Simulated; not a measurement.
# A failed many-body run on In2O3 (R-3c)

Aim: the G0W0 gap of In2O3 (R-3c). The first input has a fault.

Main program and level: unnamed code; G0W0 on PBE, plane waves, PAW.

## (1) Starting point

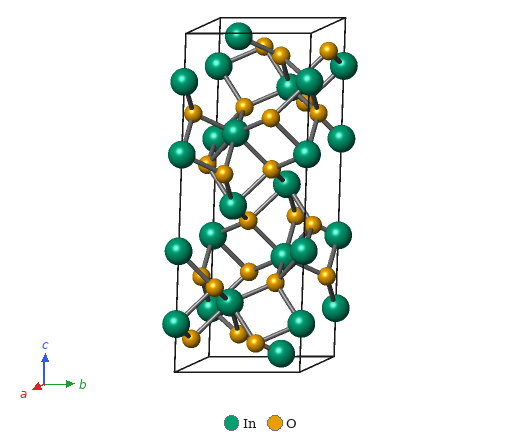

Start, viewed slightly off an axis; indium teal, oxygen orange. This picture shows the conventional cell, with its axes. Some periodic images of atoms are drawn too.

Structure file:

```cif
data_structure
_symmetry_space_group_name_H-M 'P 1'
_symmetry_Int_Tables_number 1
_cell_length_a 5.7818
_cell_length_b 5.7818
_cell_length_c 5.7818
_cell_angle_alpha 56.655
_cell_angle_beta 56.655
_cell_angle_gamma 56.655
_cell_volume 126.11
loop_
_atom_site_label
_atom_site_type_symbol
_atom_site_fract_x
_atom_site_fract_y
_atom_site_fract_z
_atom_site_occupancy
In1 In 0.35731 0.35731 0.35731 1
In2 In 0.14269 0.14269 0.14269 1
In3 In 0.64269 0.64269 0.64269 1
In4 In 0.85731 0.85731 0.85731 1
O5 O 0.54800 0.95200 0.25000 1
O6 O 0.25000 0.54800 0.95200 1
O7 O 0.95200 0.25000 0.54800 1
O8 O 0.45200 0.04800 0.75000 1
O9 O 0.75000 0.45200 0.04800 1
O10 O 0.04800 0.75000 0.45200 1
```

The cell and positions come from the Crystallography Open Database and are kept as given unless a step says otherwise. This is not the form that In2O3 usually takes at ambient conditions. The default PAW set here is soft_2. Its files were made with PBE.

## (2) First try

Input file input.yaml:

```yaml
crystal:
  lattice:
    - [2.7435, 1.5839604635, 4.8366666667]
    - [-2.7435, 1.5839604635, 4.8366666667]
    - [0.0, -3.167920927, 4.8366666667]
  atoms:
    - { symbol: In, position: [0.35731, 0.35731, 0.35731] }
    - { symbol: In, position: [0.14269, 0.14269, 0.14269] }
    - { symbol: In, position: [0.64269, 0.64269, 0.64269] }
    - { symbol: In, position: [0.85731, 0.85731, 0.85731] }
    - { symbol: O, position: [0.548, 0.952, 0.25] }
    - { symbol: O, position: [0.25, 0.548, 0.952] }
    - { symbol: O, position: [0.952, 0.25, 0.548] }
    - { symbol: O, position: [0.452, 0.048, 0.75] }
    - { symbol: O, position: [0.75, 0.452, 0.048] }
    - { symbol: O, position: [0.048, 0.75, 0.452] }
kpoints:
  mp_grid: { grid: [2, 2, 2] }
hamiltonian:
  xc: pbe
scf:
  occupations: { method: fixed }
gw:
  n_empty_bands: 133
  ecut_chi: 60
  qp_bands: [v3, c3]
  qp_kpoints: band_edges
  screening: { model: contour_deformation }
  q_mesh: [3, 3, 3]
```

Run with:

```bash
> dft run input.yaml --threads 3 --pin off --max-ram 64512MiB --backend cuda --events-out ev --progress --plain --runs-dir out --devices 1 --max-vram 24GiB  # rebuilt from the run's record
```

Numbers of over 12 decimals in the logs are rounded to 6 here.

What it wrote:

```text
Error: 3 input errors — fix all and re-run
  1. invalid value for `gw.q_mesh`: axis 0: q-mesh dimension 3 must divide 2, the k-mesh dimension that kpoints.mp_grid.grid gives — every k−q must land on a point of the k-mesh
  2. invalid value for `gw.q_mesh`: axis 1: q-mesh dimension 3 must divide 2, the k-mesh dimension that kpoints.mp_grid.grid gives — every k−q must land on a point of the k-mesh
  3. invalid value for `gw.q_mesh`: axis 2: q-mesh dimension 3 must divide 2, the k-mesh dimension that kpoints.mp_grid.grid gives — every k−q must land on a point of the k-mesh
```

Wall time 0.03 s (3 threads of AMD EPYC 7R13 (Zen 3), shared host); peak memory 0.07 GiB.

Q: What is the fault?

The program refused the input before any cycle.

The program's message: “Error: 3 input errors — fix all and re-run”

The fault: q mesh that doesn't divide the k mesh. Each q must join two points of the k mesh.

## (3) A better input

G0W0 replaces the xc potential by the self-energy, built once from these orbitals. Only a window of levels is corrected, while the sums run over the empty bands that the input names.

Edit input.yaml of step 2 so:

```diff
@@ -17,3 +17,3 @@
 kpoints:
-  mp_grid: { grid: [2, 2, 2] }
+  mp_grid: { grid: [4, 4, 4] }
 hamiltonian:
@@ -23,4 +23,4 @@
 gw:
-  n_empty_bands: 133
-  ecut_chi: 60
+  n_empty_bands: 185
+  ecut_chi: 75.0
   qp_bands: [v3, c3]
@@ -28,2 +28 @@
   screening: { model: contour_deformation }
-  q_mesh: [3, 3, 3]
```

What it wrote:

```text
GPUs: using 1 of 1 available (devices: 1).
[...]
device memory: the entry about to start is reckoned to put 2.9 GiB on a device that reports 74.9 GiB free (of which the cap on the GPU budget leaves the run 24.0 GiB)
GPU FFT provider: cuFFT
GPU libraries: cuBLAS 13.8.1, cuFFT 12.4.0, cuSOLVER 12.3.2
Crystal: 10 atoms, lattice volume = 126.109 Å³
Basis set: ecut = 420 eV, 2453 PW (Γ)
Bands: 54, of which v1, the nominal top of the filled ones, is band 44 counted from 1 (43 counted from 0)
Symmetry: 12 space group operations
[...]
k-points: 13 of 64
[...]
GPU buffer pool allocated for 64000 grid points (all kernels)
GPU transforms: local potential and band sums: pruned to the plane-wave sphere, on 40×40×40
[...]
SCF iter   1: F=—  HF=-25796.293230 eV  |F-HF|=—  |Δ(HF+E_count)|=         —  Δρ=9.54e-4  dr2=3.77e-4  ethr=1.77e-3  ⟨swp⟩=4.9  Hψ=2472  notcnv=0  defer=99
[...]
1    42      8.6048   -26.9161     4.6939   -21.8703  0.7481     8.2502     8.2529  root
     1    43      8.8252   -26.7090     4.9798   -21.3751  0.7419     8.4683     8.4711  root
     1    44      8.9884   -26.9149     4.9632   -21.6165  0.7431     8.6508     8.6532  root
[...]
6    47     15.5108   -13.6250    -4.3314   -19.2741  0.7751    16.9279    16.8285  root ?
[...]
7    47     15.5383   -12.6534    -4.4210   -18.3800  0.7915    16.9325    16.8440  root ?
[...]
8    47     15.5605   -12.9166    -4.3907   -18.6122  0.7865    16.9548    16.8655  root ?
[...]
10    47     15.5426   -13.2881    -4.3356   -18.9296  0.7806    16.9416    16.8485  root ?
[...]
12    44      8.8059   -26.9404     4.8523   -21.7496  0.7449     8.4649     8.4674  root
    12    45     13.4382   -13.2560    -3.4015   -17.6445  0.7947    14.4500    14.4253  root
    12    46     13.4382   -13.2560    -3.4015   -17.6445  0.7947    14.4500    14.4253  root
    12    47     16.2232   -13.2848    -4.5898   -19.3480  0.7743    17.7407    17.6966  root
[key lines of the parts left out:]
SCF converged after 6 iterations
Free energy (F): -25796.294317 eV
Fermi energy:    8.988424 eV
```

Elapsed: 11 s, on 1 × NVIDIA H100 80GB HBM3 (shared by 3 runs) with 3 threads; peak memory 1.4 GiB.

Numbers from this step:

```
bands summed                                 : 229
RPA ε∞ on this mesh (eigenvalues)            : 5.019, 5.164, 5.164
plane waves in the screening matrix          : 175
q-points in the mesh                         : 64
G0W0 gap on the mesh                         : 2.241 eV
k of the valence top                         : 0, 0, 0.25
k of the conduction bottom                   : 0, 0, 0
starting gap on the mesh                     : 1.309 eV
Z at the valence top                         : 0.7431
Z at the conduction bottom                   : 0.8219
least direct G0W0 gap on the computed points : 2.251 eV
```

The gap on the mesh goes from 1.31 eV to 2.24 eV, a correction of +0.93 eV. Between the two edge states, bare exchange in place of the xc potential would open the gap by 9.04 eV, and correlation takes back 8.11 eV.

## (4) What came out

```json
{"first try": "refused after 0.03 s", "better run": "G0W0 gap on the mesh 2.24 eV (4×4×4 mesh, 185 empty bands, screening to 75 eV)"}
```

The second run differs in: mesh, empty bands, screening cutoff (eV) and q mesh. Bands and cutoff are finite, so the gap is not at the basis limit. The miss can reach some tenths of an eV and take either sign; the mesh is an error of its own. The many-body steps are scalar-relativistic: spin-orbit coupling is not in them.

[Paths, hosts, dates, memory and timing lines, banners, echoed tables and standing remarks are left out of the program output.]

[Logs are printed without paths, hosts, clocks, repeated set-up lines and the standing remarks that a program may print on its own settings, such as how far it seeks lower states.]

[Runs of the session that timed out or met a known fault of the program may be left out.]

[Cells called generated may have been cut or substituted from an entry of the Crystallography Open Database or the Materials Project.]

[Hosts, paths, dates, database ids (printed as entryN), source tags and the programs' standing remarks are cut or masked in the printed files.]
